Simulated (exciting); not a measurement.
## Electronic structure of BiTe in real space

```
Bi Te
1.0
     6.47000    0.00000    0.00000
     0.00000    6.47000    0.00000
     0.00000    0.00000    6.47000
Bi Te
4 4
Direct
  0.00000 0.00000 0.00000
  0.50000 0.50000 0.00000
  0.50000 0.00000 0.50000
  0.00000 0.50000 0.50000
  0.50000 0.00000 0.00000
  0.00000 0.50000 0.00000
  0.00000 0.00000 0.50000
  0.50000 0.50000 0.50000
```

Space group Fm-3m; spin-polarised.

The calculation used Kohn-Sham DFT of a periodic cell, OLYP, all-electron LAPW+lo, shipped species files in exciting sodium.

The calculation treats all electrons.

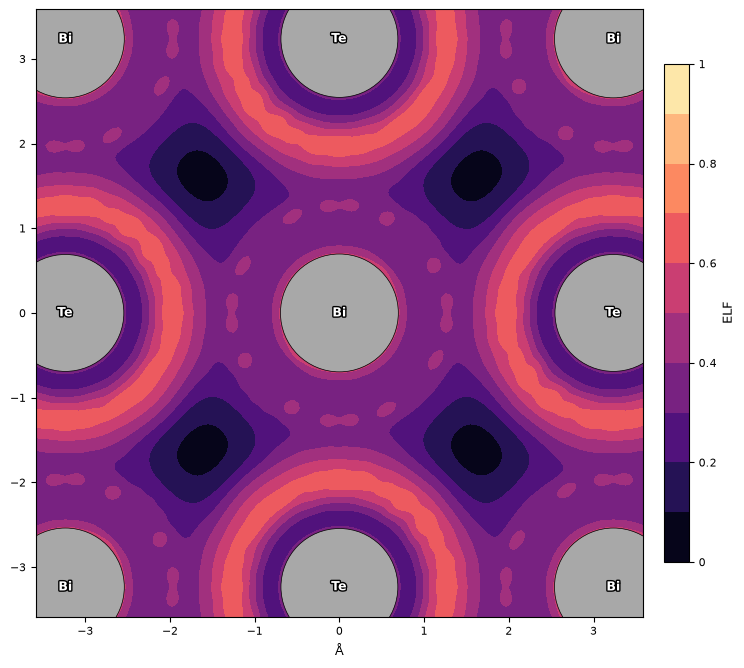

Figure 1. Electron localisation function on the (001) plane of the conventional cell. Grey discs cover the atomic cores.

Question: Interpret the plot.

Answer: The plane passes through Bi and Te nuclei. Bi–Te (3.23 Å): the ELF peaks at about 0.65 in the valence shell of Te, 1.3 Å from its nucleus, and is about 0.40 at the midpoint.

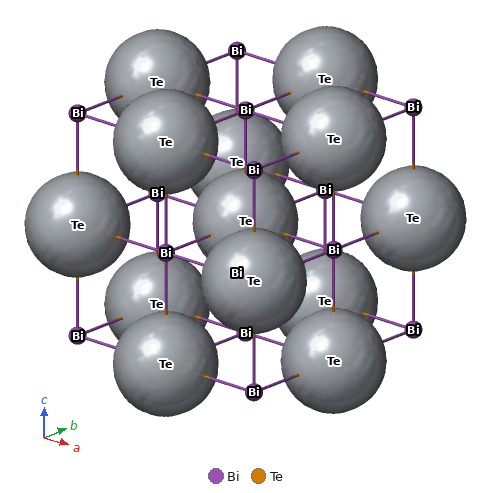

Figure 2. Isosurface of the ELF at 0.55 (grey), seen at an oblique angle. Core shells and regions of very low density are left out. Sticks mark near contacts.

Question: Identify the bonds, lone pairs and shells in this picture.

Answer: The ELF exceeds this value in four regions wrapped around Te (the valence shell of each), counted in one cell of 8 atoms. Any copies at cell faces, edges or corners count once.

Run time: the OLYP band structure behind this (2 atoms in its input) needed 2.3 min (wall time) on one thread of Intel Xeon Platinum 8375C (Ice Lake). Launch command: `OMP_NUM_THREADS=1 exciting_smp`. The host was shared, so the time is rough.
